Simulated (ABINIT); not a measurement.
## Optical-spectrum calculation, with input and output: HfC (part 1 of 2)

System: HfC (P6₃/mmc, 4 atoms in the cell).
Method: Kohn-Sham DFT of a periodic cell, LDA, PseudoDojo NC SR LDA v0.4.1 standard, no spin polarisation (ABINIT 10.8.3).

The structure derives from a Materials Project entry.

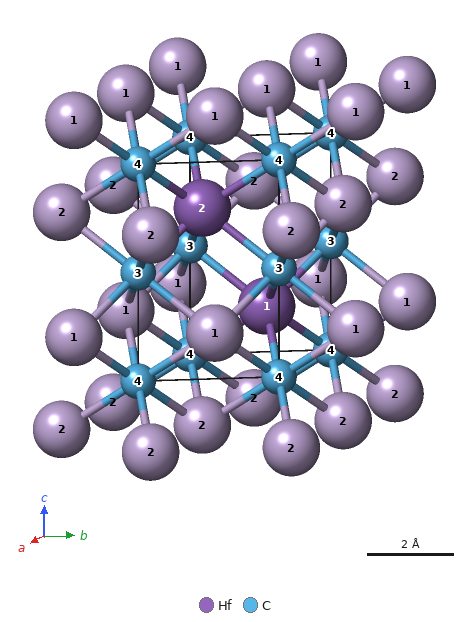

**Figure 1.** The input geometry (ball-and-stick view of the cell of the calculation, seen slightly off an axis; neighbours outside the cell are drawn fainter; atoms are numbered from 1 in the order of the input). An atom can appear more than once, as a periodic image.

## Input
```
# Datasets
ndtset 3

# Pseudopotentials
pp_dirpath "./"
pseudos "Hf.upf, C.upf"

# Structure
acell 3*1.0 Angstrom
rprim
     3.3428660531     0.0000000000     0.0000000000
    -1.6714330265     2.8950069234     0.0000000000
     0.0000000000     0.0000000000     5.2027140000
ntypat 2
znucl 72 6
natom 4
typat 1 1 2 2
xred
            1/3            2/3            1/4
            2/3            1/3            3/4
            0.0            0.0            1/2
            0.0            0.0            0.0

# Plane-wave basis
ecut 843.552974 eV

# k points
ngkpt 10 10 6
nshiftk 1
shiftk 0.0 0.0 0.5
istwfk *1

# Exchange and correlation
ixc 7

# Bands and occupations
occopt 3
tsmear 0.00183747

# SCF cycle
nstep 80

# Output
iomode 3
prteig 0
prtebands 0

# Dataset 1: ground state
nband1 20
tolvrs1 1.0e-12
prtden1 1
prtwf1 0
kptopt1 1

# Dataset 2: empty bands at fixed density
iscf2 -3
getden2 1
nband2 26
nbdbuf2 4
tolwfr2 1.0e-12
nstep2 120
prtden2 0
kptopt2 1

# Dataset 3: wave functions and velocity matrix elements in the full zone
optdriver3 8
wfk_task3 "wfk_optics_fullbz"
getwfk3 2
nband3 22
kptopt3 1
prtevk3 1
inclvkb3 2
```

## File optic.abi
```
&FILES
 ddkfile_1 = 'runo_DS3_1_EVK.nc',
 ddkfile_2 = 'runo_DS3_2_EVK.nc',
 ddkfile_3 = 'runo_DS3_3_EVK.nc',
 wfkfile = 'runo_DS3_WFK.nc'
/
&PARAMETERS
 broadening = 0.007350,
 domega = 0.002,
 maxomega = 0.8,
 scissor = 0.000000,
 tolerance = 0.002
/
&COMPUTATIONS
 num_lin_comp = 2,
 lin_comp = 11,33,
 num_nonlin_comp = 0
/
```

Launch command:
```bash
abinit run.abi > log 2>&1
optic optic.abi > optic.log 2>&1
```

## Output
```
.Version 10.8.3 of ABINIT
 DATASET    1 : space group P6_3/m m c (#194); Bravais hP (primitive hexag.)
================================================================================
 Values of the parameters that define the memory need for DATASET  1.
     intxc =       0    ionmov =       0      iscf =       7    lmnmax =       8
     lnmax =       8     mgfft =      50  mpssoang =       4    mqgrid =    3001
     natom =       4  nloc_mem =       1    nspden =       1   nspinor =       1
    nsppol =       1      nsym =      24    n1xccc =    2501    ntypat =       2
    occopt =       3   xclevel =       1
       mpw =        2818          nfft =       51200          nkpt =          42
================================================================================
================================================================================

 DATASET    2 : space group P6_3/m m c (#194); Bravais hP (primitive hexag.)
================================================================================
 Values of the parameters that define the memory need for DATASET  2.
     intxc =       0    ionmov =       0      iscf =      -3    lmnmax =       8
     lnmax =       8     mgfft =      50  mpssoang =       4    mqgrid =    3001
     natom =       4  nloc_mem =       1    nspden =       1   nspinor =       1
    nsppol =       1      nsym =      24    n1xccc =    2501    ntypat =       2
    occopt =       3   xclevel =       1
       mpw =        2818          nfft =       51200          nkpt =          42
================================================================================
================================================================================

 DATASET    3 : space group P6_3/m m c (#194); Bravais hP (primitive hexag.)
================================================================================
 Values of the parameters that define the memory need for DATASET  3.
     intxc =       0    ionmov =       0      iscf =       7    lmnmax =       8
     lnmax =       8     mgfft =      50  mpssoang =       4    mqgrid =    3001
     natom =       4  nloc_mem =       1    nspden =       1   nspinor =       1
    nsppol =       1      nsym =      24    n1xccc =    2501    ntypat =       2
    occopt =       3   xclevel =       1
       mpw =        2818          nfft =       51200          nkpt =          42
================================================================================
================================================================================

--------------------------------------------------------------------------------
------------- Echo of variables that govern the present computation ------------
--------------------------------------------------------------------------------
 -outvars: echo values of preprocessed input variables --------
            acell      1.8897261259E+00  1.8897261259E+00  1.8897261259E+00 Bohr
              amu      1.78490000E+02  1.20110000E+01
             ecut      3.10000000E+01 Hartree
           getden1          0
           getden2          1
           getden3          0
           getwfk1          0
           getwfk2          0
           getwfk3          2
             iscf1          7
             iscf2         -3
             iscf3          7
              ixc           7
           jdtset        1    2    3
         kptrlatt       10    0    0      0   10    0      0    0    6
          kptrlen      5.89902274E+01
            natom           4
            nband1         20
            nband2         26
            nband3         22
           nbdbuf1          0
           nbdbuf2          4
           nbdbuf3          0
           ndtset           3
            ngfft          32      32      50
             nkpt          42
            nstep1         80
            nstep2        120
            nstep3         80
             nsym          24
           ntypat           2
           occopt           3
        optdriver1          0
        optdriver2          0
        optdriver3          8
           prtden1          1
           prtden2          0
           prtden3          1
        prtebands           0
           prteig           0
           prtevk1          0
           prtevk2          0
           prtevk3          1
            prtwf1          0
            prtwf2          1
            prtwf3          1
            rprim      3.3428660531E+00  0.0000000000E+00  0.0000000000E+00
                      -1.6714330265E+00  2.8950069234E+00  0.0000000000E+00
                       0.0000000000E+00  0.0000000000E+00  5.2027140000E+00
           shiftk      0.00000000E+00  0.00000000E+00  5.00000000E-01
          spgroup         194
           tolvrs1     1.00000000E-12
           tolvrs2     0.00000000E+00
           tolvrs3     0.00000000E+00
           tolwfr1     0.00000000E+00
           tolwfr2     1.00000000E-12
           tolwfr3     0.00000000E+00
           tsmear      1.83747000E-03 Hartree
            typat      1  1  2  2
         wfk_task1          0
         wfk_task2          0
         wfk_task3          7
           xangst      3.3333183359E-11  1.9300046156E+00  1.3006785000E+00
                       1.6714330266E+00  9.6500230780E-01  3.9020355000E+00
                       0.0000000000E+00  0.0000000000E+00  2.6013570000E+00
                       0.0000000000E+00  0.0000000000E+00  0.0000000000E+00
            xcart      6.2990587454E-11  3.6471801452E+00  2.4579261429E+00
                       3.1585506580E+00  1.8235900726E+00  7.3737784286E+00
                       0.0000000000E+00  0.0000000000E+00  4.9158522857E+00
                       0.0000000000E+00  0.0000000000E+00  0.0000000000E+00
             xred      3.3333333333E-01  6.6666666667E-01  2.5000000000E-01
                       6.6666666667E-01  3.3333333333E-01  7.5000000000E-01
                       0.0000000000E+00  0.0000000000E+00  5.0000000000E-01
                       0.0000000000E+00  0.0000000000E+00  0.0000000000E+00
            znucl       72.00000    6.00000

================================================================================

 chkinp: Checking input parameters for consistency, jdtset=   1.

 chkinp: Checking input parameters for consistency, jdtset=   2.

 chkinp: Checking input parameters for consistency, jdtset=   3.

================================================================================
== DATASET  1 ==================================================================

--- !DatasetInfo
iteration_state: {dtset: 1, }
dimensions: {natom: 4, nkpt: 42, mband: 20, nsppol: 1, nspinor: 1, nspden: 1, mpw: 2818, }
cutoff_energies: {ecut:  31.0, pawecutdg:  -1.0, }
electrons: {nelect:   3.20000000E+01, charge:   0.00000000E+00, occopt:   3.00000000E+00, tsmear:   1.83747000E-03, }
meta: {optdriver: 0, ionmov: 0, optcell: 0, iscf: 7, paral_kgb: 0, }
...

 Exchange-correlation functional for the present dataset will be:
  LDA: Perdew-Wang 92 LSD fit to Ceperley-Alder data - ixc=7
  J.P.Perdew and Y.Wang, PRB 45, 13244 (1992)

 Real(R)+Recip(G) space primitive vectors, cartesian coordinates (Bohr,Bohr^-1):
 R(1)=  6.3171013  0.0000000  0.0000000  G(1)=  0.1583005  0.0913948  0.0000000
 R(2)= -3.1585507  5.4707702  0.0000000  G(2)=  0.0000000  0.1827896  0.0000000
 R(3)=  0.0000000  0.0000000  9.8317046  G(3)=  0.0000000  0.0000000  0.1017118
 Unit cell volume ucvol=  3.3977791E+02 bohr^3
 Angles (23,13,12)=  9.00000000E+01  9.00000000E+01  1.20000000E+02 degrees

 getcut: wavevector=  0.0000  0.0000  0.0000  ngfft=  32  32  50
         ecut(hartree)=     31.000   => boxcut(ratio)=   2.02109

--- Pseudopotential description ------------------------------------------------
- pspini: atom type   1  psp file is ./Hf.upf
  72.00000  12.00000  180309                  znucl, zion, pspdat
12 -1012 3 -1 1618                            pspcod,pspxc,lmax,lloc,mmax
     nproj     2     2     2     2

- pspini: atom type   2  psp file is ./C.upf
   6.00000   4.00000  180309                  znucl, zion, pspdat
12 -1012 1 -1 1234                            pspcod,pspxc,lmax,lloc,mmax
     nproj     2     2     0     0

   1.68252346E+03                                ecore*ucvol(ha*bohr**3)
--------------------------------------------------------------------------------

================================================================================

--- !BeginCycle
iteration_state: {dtset: 1, }
solver: {iscf: 7, nstep: 80, nline: 4, wfoptalg: 0, }
tolerances: {tolvrs: 1.00E-12, }
...

     iter   Etot(hartree)      deltaE(h)  residm     vres2
 ETOT  1  -124.71583384762    -1.247E+02 9.572E-02 9.806E+02
 ETOT  2  -124.67962997487     3.620E-02 9.437E-02 1.239E+03
 ETOT  3  -125.08168864363    -4.021E-01 8.771E-03 1.054E+00
 ETOT  4  -125.08261547403    -9.268E-04 3.056E-03 1.761E-02
 ETOT  5  -125.08262371806    -8.244E-06 1.274E-03 3.467E-03
 ETOT  6  -125.08262496119    -1.243E-06 2.063E-03 3.407E-05
 ETOT  7  -125.08262497533    -1.413E-08 9.992E-04 2.010E-07
 ETOT  8  -125.08262497543    -1.039E-10 9.704E-04 2.791E-08
 ETOT  9  -125.08262497544    -1.047E-11 5.680E-04 3.350E-10
 ETOT 10  -125.08262497544     1.066E-12 4.843E-04 3.714E-12
 ETOT 11  -125.08262497544     5.116E-13 2.462E-04 1.977E-13

 At SCF step   11       vres2   =  1.98E-13 < tolvrs=  1.00E-12 =>converged.

 Cartesian components of stress tensor (hartree/bohr^3)
  sigma(1 1)=  5.67951595E-04  sigma(3 2)=  0.00000000E+00
  sigma(2 2)=  5.67951596E-04  sigma(3 1)=  0.00000000E+00
  sigma(3 3)=  4.78464351E-04  sigma(2 1)= -2.61518010E-13

--- !ResultsGS
iteration_state: {dtset: 1, }
comment   : Summary of ground state results
lattice_vectors:
- [  6.3171013,   0.0000000,   0.0000000, ]
- [ -3.1585507,   5.4707702,   0.0000000, ]
- [  0.0000000,   0.0000000,   9.8317046, ]
lattice_lengths: [   6.31710,    6.31710,    9.83170, ]
lattice_angles: [ 90.000,  90.000, 120.000, ] # degrees, (23, 13, 12)
lattice_volume:   3.3977791E+02
convergence: {deltae:  5.116E-13, res2:  1.977E-13, residm:  2.462E-04, diffor: null, }
etotal    :  -1.25082625E+02
entropy   :   0.00000000E+00
fermie    :   4.17875367E-01
cartesian_stress_tensor: # hartree/bohr^3
- [  5.67951595E-04,  -2.61518010E-13,   0.00000000E+00, ]
- [ -2.61518010E-13,   5.67951596E-04,   0.00000000E+00, ]
- [  0.00000000E+00,   0.00000000E+00,   4.78464351E-04, ]
pressure_GPa:  -1.5832E+01
xred      :
- [  3.3333E-01,   6.6667E-01,   2.5000E-01, Hf]
- [  6.6667E-01,   3.3333E-01,   7.5000E-01, Hf]
- [  0.0000E+00,   0.0000E+00,   5.0000E-01,  C]
- [  0.0000E+00,   0.0000E+00,   0.0000E+00,  C]
cartesian_forces: # hartree/bohr
- [ -1.51850479E-28,  -3.84521557E-29,  -0.00000000E+00, ]
- [ -2.39763914E-29,  -6.30615353E-29,  -0.00000000E+00, ]
- [  8.79134352E-29,   5.07568455E-29,  -0.00000000E+00, ]
- [  8.79134352E-29,   5.07568455E-29,  -0.00000000E+00, ]
force_length_stats: {min:   6.74657289E-29, max:   1.56643341E-28, mean:   1.06784113E-28, }
...

 Integrated electronic density in atomic spheres:
```

Time and hardware: the ABINIT run behind this (4 atoms in its input) took 3.2 min on one thread of Arm Neoverse V2. The host was shared with other jobs, which can slow a run.
